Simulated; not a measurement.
**Ba₇ZrTi₈O₂₄ (charge −1): single-point calculation (part 1 of 2)**

Ba₇ZrTi₈O₂₄ (defect cell, 40 atoms in the cell, total charge −1), computed with DFT PBE, scalar-relativistic, plane waves, PAW, spin-polarised.

The structure derives from an entry of the Crystallography Open Database.

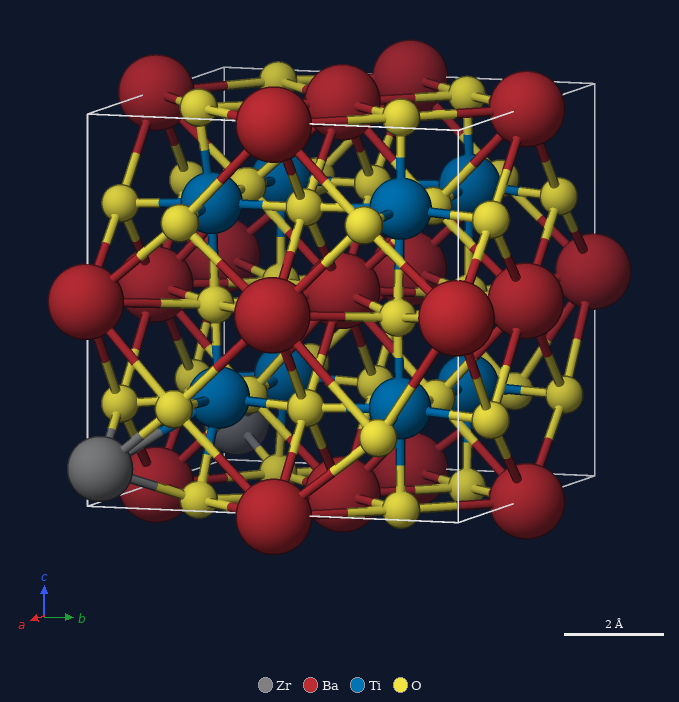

The structure (ball-and-stick view of the cell of the calculation, seen slightly off an axis). An atom can appear more than once, as a periodic image.

## Input
```yaml
crystal:
  lattice:
    - [7.971, 0.0, 0.0]
    - [0.0, 5.6738, 5.6903]
    - [0.0, -5.6738, 5.6903]
  atoms:
    - { symbol: Zr, position: [4.6428e-06, 0.0338464659, 0.0964118969], spin: 0.2 }
    - { symbol: Ba, position: [5.02658e-05, -0.0044032947, 0.5209374977] }
    - { symbol: Ba, position: [3.23026e-05, 0.5025418035, -0.0060408579] }
    - { symbol: Ba, position: [5.92903e-05, 0.4984307709, 0.5077860528] }
    - { symbol: Ba, position: [0.4999158801, 0.0011569305, -0.0048449518] }
    - { symbol: Ba, position: [0.4999724057, -0.0017016748, 0.5058811048] }
    - { symbol: Ba, position: [0.5000045675, 0.5035100298, -0.0083665297] }
    - { symbol: Ba, position: [0.5000003681, 0.5022979218, 0.5106944046] }
    - { symbol: Ti, position: [0.2571739686, 0.2595000994, 0.2572876] }
    - { symbol: Ti, position: [0.2445139396, 0.2448075984, 0.7543824059] }
    - { symbol: Ti, position: [0.2524592827, 0.7502001528, 0.2510681629] }
    - { symbol: Ti, position: [0.2473781221, 0.7535670622, 0.7606380306] }
    - { symbol: Ti, position: [0.7428125783, 0.2594410383, 0.2573082199] }
    - { symbol: Ti, position: [0.7555487637, 0.2448513577, 0.7544576076] }
    - { symbol: Ti, position: [0.7475630975, 0.7501623566, 0.2511611357] }
    - { symbol: Ti, position: [0.7526768626, 0.753656053, 0.7607782743] }
    - { symbol: O, position: [3.16516e-05, 0.2330631176, 0.2575767069], spin: 0.2 }
    - { symbol: O, position: [2.238e-05, 0.2490665548, 0.7320701523], spin: 0.2 }
    - { symbol: O, position: [-6.8701e-06, 0.784179674, 0.206797834], spin: 0.2 }
    - { symbol: O, position: [-1.30334e-05, 0.7454255261, 0.7473490486] }
    - { symbol: O, position: [0.5000150839, 0.251109967, 0.2351321581] }
    - { symbol: O, position: [0.5000086377, 0.2471908454, 0.7671091807] }
    - { symbol: O, position: [0.5000253221, 0.7562082889, 0.2466780678] }
    - { symbol: O, position: [0.5000339876, 0.7480079704, 0.7371928301] }
    - { symbol: O, position: [0.2603523968, 0.2488712477, 0.493708035] }
    - { symbol: O, position: [0.2093996911, 0.2230556796, 1.0006606014], spin: 0.2 }
    - { symbol: O, position: [0.2407338354, 0.7482891509, 0.4833486749] }
    - { symbol: O, position: [0.2579380141, 0.7508242632, 0.9915992825], spin: 0.2 }
    - { symbol: O, position: [0.7397227891, 0.248871188, 0.4936649054] }
    - { symbol: O, position: [0.7907760807, 0.2230199804, 1.0006264241], spin: 0.2 }
    - { symbol: O, position: [0.7593041701, 0.7483153737, 0.4832916817] }
    - { symbol: O, position: [0.7420948343, 0.7508374223, 0.9915911289], spin: 0.2 }
    - { symbol: O, position: [0.2444538194, 0.4994549975, 0.2421638242] }
    - { symbol: O, position: [0.2495937318, 0.4938245646, 0.7529015355] }
    - { symbol: O, position: [0.230175465, 1.0030678467, 0.2344290961], spin: 0.2 }
    - { symbol: O, position: [0.2520312516, 0.9959199281, 0.7423981956], spin: 0.2 }
    - { symbol: O, position: [0.755581678, 0.4994717335, 0.2420890196] }
    - { symbol: O, position: [0.7504098568, 0.4938445602, 0.752859391] }
    - { symbol: O, position: [0.7698008714, 1.0030970696, 0.2343125311], spin: 0.2 }
    - { symbol: O, position: [0.7479877315, 0.9959193528, 0.7423612667], spin: 0.2 }
magnetization:
  spin_polarized: true
total_charge: -1
basis:
  ecutwfc: 420
  fft_grid_basis: typed
kpoints:
  mp_grid: { grid: [2, 2, 2] }
hamiltonian:
  xc: pbe
  pseudopotentials: { kind: paw }
scf:
  occupations: { method: gaussian, width: 0.05 }
output:
  forces: true
  stress: false
  eigenvalues: true
  bader: true
  write_density: true
  volumetric_format: npy
  populations: true
```

Command:
```bash
dft run input.yaml --threads 4 --pin off --max-ram 10240MiB --backend cpu --events-out ev --progress --plain --runs-dir out
```

## Log
```
Engine: dft, aarch64-unknown-linux-gnu
Pseudopotentials: kind: paw
Pseudopotential: Zr, paw, valence charge 12, recommended cutoff 420 eV (normal), Zr.paw
Pseudopotential: Ba, paw, valence charge 10, recommended cutoff 420 eV (normal), Ba.paw
Pseudopotential: Ti, paw, valence charge 12, recommended cutoff 420 eV (normal), Ti.paw
Pseudopotential: O, paw, valence charge 6, recommended cutoff 420 eV (normal), O.paw
Functional definition: PBE
  parameter kappa = 0.804
  parameter beta = 0.06672455060314922
  exchange = pbe_x(kappa = kappa, mu = beta*pi^2/3)
  correlation = pbe_c(beta = beta)
Crystal: 40 atoms, lattice volume = 514.697 Å³
Basis set: ecut = 420 eV, 10019 PW (Γ), exchange–correlation on 108×108×108 points (8 copies of the dense FFT grid, shifted against one another)
Bands: 203, of which v1, the nominal top of the filled ones, is band 162 counted from 1 (161 counted from 0)
Symmetry: 1 space group operations
Space group: P1 (ITA 1), of the structure as read, at distance tolerance 8.0e-5 Å
Magnetic group: BNS 1.1 (UNI 1), of the structure as read, at distance tolerance 8.0e-5 Å
k-points: 8
Non-local potential: Zr, projectors of the file, l = 0: 3, l = 1: 2, l = 2: 2, l = 3: 2
Non-local potential: Ba, projectors of the file, l = 0: 3, l = 1: 2, l = 2: 2, l = 3: 2
Non-local potential: Ti, projectors of the file, l = 0: 3, l = 1: 2, l = 2: 3, l = 3: 1
Non-local potential: O, projectors of the file, l = 0: 2, l = 1: 2, l = 2: 1
PAW form: soft (Blöchl's): semilocal exchange-correlation on the pseudo side does not see the compensation charge
PAW one-centre angular grid: Zr, 590 points (default); XC on 64 Gauss nodes
PAW one-centre angular grid: Ba, 194 points (default); XC on 64 Gauss nodes
PAW one-centre angular grid: Ti, 590 points (default); XC on 64 Gauss nodes
PAW one-centre angular grid: O, 110 points (default); XC on 64 Gauss nodes
Initial density: superposition of atomic densities (chi_scale 0.1, normalization cell, long waves kept (reshape's long-wave potential 0.14 eV rms))
Starting moments: Σ|m| = 2.4 μB on 12 of 40 sites
Initial wavefunctions: pseudopotential atomic-orbital guess
Functional: x = pbe(κ = 0.804, μ = 0.2195149727645171), c = pbe(β = 0.06672455060314922)
SCF iter   1: F=—  HF=-79488.581965 eV  |F-HF|=—  |Δ(HF+E_count)|=         —  Δρ=3.77e-2 (↑3.77e-2 ↓2.73e-2)  dr2=3.63e1  dr2_m=2.89e-1  M=0.043 μB ∫|m|=0.423 μB  β_m=0.30  ethr=3.10e-3  ⟨swp⟩=6.1  Hψ=14240  notcnv=0  defer=101
Mixer restart at iter 1: flushing history
preconditioner: auto → Kerker (q_TF=auto, 2.524 Å⁻¹)  [metal: Δε(μ)=0.019 eV  Ē_g=11.158 eV  σ=0.050 eV  W_gap=0.21  n_scr=146 (ndim 8)  ℏωp=25.2 eV  f_vac=0.000  D(μ)=7.24/eV (n_scr^D=32)]
spin=Collinear: Kerker preconditioning applied to the charge; magnetization (m = ρ↑ − ρ↓) channel mixes plain (no charge-response kernel on spin).
SCF iter   2: F=—  HF=-79485.208140 eV  |F-HF|=—  |Δ(HF+E_count)|=    3.37e0  Δρ=2.08e-2 (↑2.08e-2 ↓1.65e-2)  dr2=1.77e1  dr2_m=1.64e-1  M=0.029 μB ∫|m|=0.300 μB  β_m=0.47  ethr=3.10e-3  ⟨swp⟩=2.0  Hψ=4496  notcnv=0  defer=511
SCF iter   3: F=—  HF=-79494.072166 eV  |F-HF|=—  |Δ(HF+E_count)|=    8.86e0  Δρ=1.12e-2 (↑9.75e-3 ↓1.12e-2)  dr2=6.72e0  dr2_m=2.49e-2  M=0.020 μB ∫|m|=0.138 μB  β_m=0.72  ethr=3.10e-3  ⟨swp⟩=3.5  Hψ=4902  notcnv=0  defer=511
SCF iter   4: F=—  HF=-79496.755210 eV  |F-HF|=—  |Δ(HF+E_count)|=    2.68e0  Δρ=1.19e-2 (↑1.17e-2 ↓1.19e-2)  dr2=4.76e0  dr2_m=2.51e-4  M=0.002 μB ∫|m|=0.026 μB  β_m=0.59  ethr=2.08e-3  ⟨swp⟩=3.0  Hψ=5828  notcnv=0  defer=510
SCF iter   5: F=—  HF=-79496.017946 eV  |F-HF|=—  |Δ(HF+E_count)|=   7.37e-1  Δρ=5.09e-3 (↑4.61e-3 ↓5.09e-3)  dr2=9.15e-1  dr2_m=1.86e-3  M=0.013 μB ∫|m|=0.042 μB  β_m=0.69  ethr=1.47e-3  ⟨swp⟩=3.2  Hψ=4443  notcnv=0  defer=510
SCF iter   6: F=—  HF=-79496.466351 eV  |F-HF|=—  |Δ(HF+E_count)|=   4.48e-1  Δρ=2.97e-3 (↑2.76e-3 ↓2.97e-3)  dr2=2.84e-1  dr2_m=6.06e-4  M=0.025 μB ∫|m|=0.048 μB  β_m=0.68  ethr=2.83e-4  ⟨swp⟩=3.6  Hψ=4776  notcnv=0  defer=506
SCF iter   7: F=—  HF=-79496.560042 eV  |F-HF|=—  |Δ(HF+E_count)|=   9.37e-2  Δρ=1.40e-3 (↑1.37e-3 ↓1.40e-3)  dr2=8.93e-2  dr2_m=2.07e-4  M=0.046 μB ∫|m|=0.063 μB  β_m=0.83  ethr=8.80e-5  ⟨swp⟩=2.6  Hψ=4754  notcnv=0  defer=517
SCF iter   8: F=—  HF=-79496.569986 eV  |F-HF|=—  |Δ(HF+E_count)|=   9.94e-3  Δρ=1.36e-3 (↑1.30e-3 ↓1.36e-3)  dr2=6.26e-2  dr2_m=1.95e-4  M=0.089 μB ∫|m|=0.104 μB  β_m=0.71  ethr=2.76e-5  ⟨swp⟩=2.2  Hψ=6067  notcnv=0  defer=514
SCF iter   9: F=—  HF=-79496.564483 eV  |F-HF|=—  |Δ(HF+E_count)|=   5.50e-3  Δρ=8.21e-4 (↑8.21e-4 ↓6.89e-4)  dr2=1.96e-2  dr2_m=5.82e-4  M=0.147 μB ∫|m|=0.163 μB  β_m=0.68  ethr=1.94e-5  ⟨swp⟩=2.1  Hψ=5196  notcnv=0  defer=514
SCF iter  10: F=—  HF=-79496.563938 eV  |F-HF|=—  |Δ(HF+E_count)|=   5.45e-4  Δρ=6.04e-4 (↑5.20e-4 ↓6.04e-4)  dr2=5.47e-3  dr2_m=9.75e-4  M=0.210 μB ∫|m|=0.239 μB  β_m=0.80  ethr=6.07e-6  ⟨swp⟩=2.1  Hψ=5142  notcnv=0  defer=514
SCF iter  11: F=—  HF=-79496.565807 eV  |F-HF|=—  |Δ(HF+E_count)|=   1.87e-3  Δρ=8.67e-4 (↑8.67e-4 ↓6.50e-4)  dr2=9.27e-3  dr2_m=1.74e-3  M=0.315 μB ∫|m|=0.357 μB  β_m=0.72  ethr=1.69e-6  ⟨swp⟩=2.0  Hψ=5949  notcnv=0  defer=514
SCF iter  12: F=—  HF=-79496.567717 eV  |F-HF|=—  |Δ(HF+E_count)|=   1.91e-3  Δρ=6.93e-4 (↑6.93e-4 ↓4.75e-4)  dr2=4.42e-3  dr2_m=9.63e-4  M=0.412 μB ∫|m|=0.488 μB  β_m=0.91  ethr=1.69e-6  ⟨swp⟩=2.0  Hψ=5969  notcnv=0  defer=514
SCF iter  13: F=—  HF=-79496.568947 eV  |F-HF|=—  |Δ(HF+E_count)|=   1.23e-3  Δρ=4.59e-4 (↑4.05e-4 ↓4.59e-4)  dr2=5.83e-3  dr2_m=1.64e-4  M=0.505 μB ∫|m|=0.623 μB  β_m=0.92  ethr=1.37e-6  ⟨swp⟩=2.0  Hψ=5854  notcnv=0  defer=514
SCF iter  14: F=—  HF=-79496.568703 eV  |F-HF|=—  |Δ(HF+E_count)|=   2.44e-4  Δρ=2.83e-4 (↑2.07e-4 ↓2.83e-4)  dr2=1.62e-3  dr2_m=5.34e-5  M=0.489 μB ∫|m|=0.614 μB  β_m=0.84  ethr=1.37e-6  ⟨swp⟩=2.0  Hψ=4751  notcnv=0  defer=514
SCF iter  15: F=—  HF=-79496.568640 eV  |F-HF|=—  |Δ(HF+E_count)|=   6.37e-5  Δρ=2.17e-4 (↑2.17e-4 ↓1.35e-4)  dr2=9.38e-4  dr2_m=5.72e-5  M=0.492 μB ∫|m|=0.620 μB  β_m=0.74  ethr=5.01e-7  ⟨swp⟩=2.0  Hψ=5792  notcnv=0  defer=514
SCF iter  16: F=—  HF=-79496.568625 eV  |F-HF|=—  |Δ(HF+E_count)|=   1.48e-5  Δρ=8.81e-5 (↑8.81e-5 ↓6.18e-5)  dr2=1.47e-4  dr2_m=8.96e-6  M=0.494 μB ∫|m|=0.631 μB  β_m=0.78  ethr=2.90e-7  ⟨swp⟩=2.0  Hψ=5378  notcnv=0  defer=514
SCF iter  17: F=—  HF=-79496.568631 eV  |F-HF|=—  |Δ(HF+E_count)|=   6.16e-6  Δρ=6.74e-5 (↑6.74e-5 ↓5.29e-5)  dr2=9.79e-5  dr2_m=5.98e-6  M=0.501 μB ∫|m|=0.643 μB  β_m=0.78  ethr=4.54e-8  ⟨swp⟩=2.0  Hψ=5790  notcnv=0  defer=514
SCF iter  18: F=—  HF=-79496.569454 eV  |F-HF|=—  |Δ(HF+E_count)|=   8.23e-4  Δρ=4.06e-5 (↑4.06e-5 ↓3.52e-5)  dr2=4.42e-5  dr2_m=1.73e-6  M=0.501 μB ∫|m|=0.641 μB  β_m=0.73  ethr=3.03e-8  ⟨swp⟩=2.0  Hψ=5848  notcnv=0  defer=514
SCF iter  19: F=—  HF=-79496.569453 eV  |F-HF|=—  |Δ(HF+E_count)|=   8.93e-7  Δρ=1.79e-5 (↑1.67e-5 ↓1.79e-5)  dr2=1.11e-5  dr2_m=3.19e-7  M=0.499 μB ∫|m|=0.639 μB  β_m=0.72  ethr=1.37e-8  ⟨swp⟩=2.1  Hψ=5113  notcnv=0  defer=514
SCF iter  20: F=—  HF=-79496.569453 eV  |F-HF|=—  |Δ(HF+E_count)|=   1.79e-7  Δρ=1.11e-5 (↑1.10e-5 ↓1.11e-5)  dr2=4.63e-6  dr2_m=8.31e-8  M=0.500 μB ∫|m|=0.641 μB  β_m=0.71  ethr=3.44e-9  ⟨swp⟩=2.0  Hψ=5559  notcnv=0  defer=514
SCF iter  21: F=—  HF=-79496.569452 eV  |F-HF|=—  |Δ(HF+E_count)|=   3.39e-7  Δρ=7.33e-6 (↑7.33e-6 ↓6.04e-6)  dr2=2.01e-6  dr2_m=2.50e-8  M=0.499 μB ∫|m|=0.640 μB  β_m=0.70  ethr=1.43e-9  ⟨swp⟩=2.0  Hψ=4680  notcnv=0  defer=514
SCF iter  22: F=—  HF=-79496.569452 eV  |F-HF|=—  |Δ(HF+E_count)|=   1.03e-7  Δρ=5.03e-6 (↑5.03e-6 ↓4.90e-6)  dr2=1.02e-6  dr2_m=3.39e-9  M=0.499 μB ∫|m|=0.640 μB  β_m=0.61  ethr=6.23e-10  ⟨swp⟩=2.0  Hψ=5263  notcnv=0  defer=514
SCF iter  23: F=—  HF=-79496.569452 eV  |F-HF|=—  |Δ(HF+E_count)|=   8.84e-8  Δρ=3.75e-6 (↑3.75e-6 ↓1.83e-6)  dr2=4.00e-7  dr2_m=1.37e-8  M=0.500 μB ∫|m|=0.640 μB  β_m=0.67  ethr=3.17e-10  ⟨swp⟩=2.0  Hψ=4308  notcnv=0  defer=514
SCF iter  24: F=—  HF=-79496.569452 eV  |F-HF|=—  |Δ(HF+E_count)|=  9.60e-10  Δρ=2.60e-6 (↑2.09e-6 ↓2.60e-6)  dr2=1.91e-7  dr2_m=1.02e-8  M=0.499 μB ∫|m|=0.640 μB  β_m=0.64  ethr=1.24e-10  ⟨swp⟩=2.1  Hψ=4054  notcnv=0  defer=514
SCF iter  25: F=—  HF=-79496.569452 eV  |F-HF|=—  |Δ(HF+E_count)|=   1.33e-8  Δρ=1.03e-6 (↑1.03e-6 ↓8.60e-7)  dr2=2.62e-8  dr2_m=1.22e-9  M=0.499 μB ∫|m|=0.640 μB  β_m=0.65  ethr=5.92e-11  ⟨swp⟩=2.0  Hψ=5104  notcnv=0  defer=514
SCF iter  26: F=—  HF=-79496.569452 eV  |F-HF|=—  |Δ(HF+E_count)|=   6.96e-9  Δρ=1.03e-6 (↑1.03e-6 ↓7.27e-7)  dr2=2.32e-8  dr2_m=6.31e-10  M=0.499 μB ∫|m|=0.640 μB  β_m=0.57  ethr=8.12e-12  ⟨swp⟩=11.4  Hψ=17383  notcnv=0
SCF iter  27: F=-79496.569452 eV  HF=-79496.569452 eV  |F-HF|=7.29e-9  |Δ(HF+E_count)|=   1.92e-9  Δρ=5.95e-7 (↑5.95e-7 ↓4.06e-7)  dr2=9.03e-9  dr2_m=2.72e-10  M=0.499 μB ∫|m|=0.640 μB  ethr=7.18e-12  ⟨swp⟩=2.5  Hψ=5914  notcnv=0
SCF 1 converged in 27 iterations: F = -79496.569452 eV  dr2 = 9.03e-9
  greatest PAW one-centre occupation: 0.999 electrons in one spin orbital (limit 2), on the Ti atom at site 14 (counted from 0), in its partial waves of l = 0
```

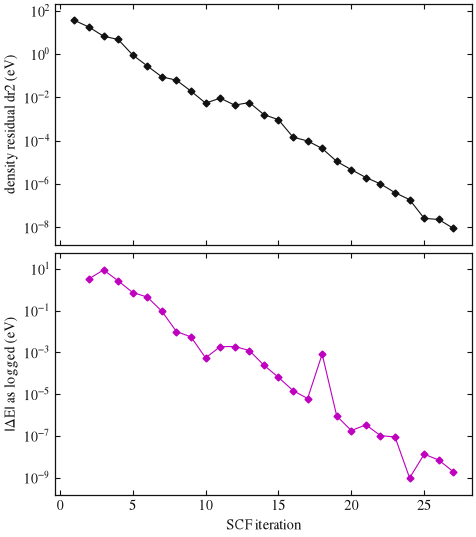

Convergence of the self-consistent field: density residual dr2 and size of the energy change against the SCF iteration. The residual falls almost steadily, with no more than small rises.

```
SCF converged after 27 iterations
Magnetization: 0.4993 μB (161.7496 up, 161.2504 down)
Absolute magnetization: 0.6405 μB (∫|ρ↑−ρ↓|, with the PAW one-centre terms)
Spin contamination: 0.0180 ħ² per cell (⟨S²⟩ above its minimum at these occupations)
Per-site moments (μB) at R_I (Å): [(0.028875919679282446, 0.8505801087649203), (0.0008418435004470314, 1.095030024309692), (0.00037652320934532013, 1.145665529805968), (0.0006145271937640977, 1.1101086777827998), (0.00025428083347342034, 1.1103595762289462), (0.0005723055867764375, 1.128041952867984), (0.0009625178709508213, 1.1311096981993596), (0.000609157689927746, 1.1093023944874552), (0.06562801726056337, 0.7844222007408062), (-0.0029278081877099557, 0.8074120023618901), (0.07829323309616511, 0.7709129336282895), (0.00648217753149297, 0.7663821890766256), (0.06556877738219977, 0.7841990977978935), (-0.002930064448363835, 0.8073736367308713), (0.07798509640200416, 0.7704179529349663), (0.006439487450299792, 0.7658964353655977), (-0.0016508409756426788, 0.8500229218916228), (0.0005517738230745143, 0.8073736367308713), (0.00038164442002708787, 0.8503769497242397), (-0.00035791231390006094, 0.8148435310165161), (-0.006586592296777468, 0.8021870644377411), (-1.4774204161844909e-5, 0.8411729251201022), (-0.008001492587432926, 0.8142947116393233), (-0.00021193275037262739, 0.8345774427760307), (-0.002319287648599296, 0.7844222007408062), (-0.0007747660422101783, 0.8274031853636361), (-0.003255050650996649, 0.7709129336282895), (-0.001657550394170013, 0.7663821890766256), (-0.0023240051705627858, 0.7841990977978935), (-0.0007722820294345734, 0.8271197979320716), (-0.0032506591444241735, 0.7704179529349663), (-0.001645753410841561, 0.7658964353655977), (-0.006894824468698407, 0.7979087873021694), (-5.882903918409476e-7, 0.8255862918146312), (-0.0006820829823112908, 0.8430239024324597), (-2.088550791574537e-5, 0.805569609948636), (-0.0068854617893131026, 0.7981866531535964), (5.591073169405938e-7, 0.8255127705875637), (-0.0006731889270171426, 0.8432753001111991), (-2.048986067386992e-5, 0.8053184787187123)]
Free energy (F): -79496.569452 eV
Harris-Foulkes:  -79496.569452 eV  (|F-HF|=7.29e-9)
Internal energy: -79496.559182 eV  (E = F + TS)
E sigma→0 (E₀):  -79496.564317 eV
Entropy (-TS):   -0.010270 eV (-0.257 meV/atom)
Fermi energy:    12.911388 eV
--- Per-component energies (eV) ---
  E_band       = -1245.275608
  E_kinetic    = 7947.022460
  E_local      = -17725.296959  (includes V_loc(G=0)·N_el)
  E_nonlocal   = 1663.464491
  E_hartree    = 6915.935403
  E_xc         = -3932.919052
  E_vxc        = -4434.431115  (∫ρ·V_xc dr)
  E_paw        = -51693.034140  (= ΣΔE_a)
  E_vpaw       = -2527.966481  (= ΣTr[D̂ρ^β])
  E_aug_tail   = 0.059635  (compensation charges beyond the density's cutoff)
  E_ewald      = -22671.791020
  E_smearing   = -0.010270  (= −TS)
  E_closure    = 0.000000  (closes the sum)
  E_deformation_potential = -21.244081  (in the stress; not in F)
  Σ components = -79496.569452   (vs F -79496.569452, Δ=0.00e0)
```

The run behind this (40 atoms in its input) took 2.8 min of wall time on 4 threads of Arm Neoverse V2, with a peak memory of 3 GiB. The host was shared with other jobs. The program was a development build.
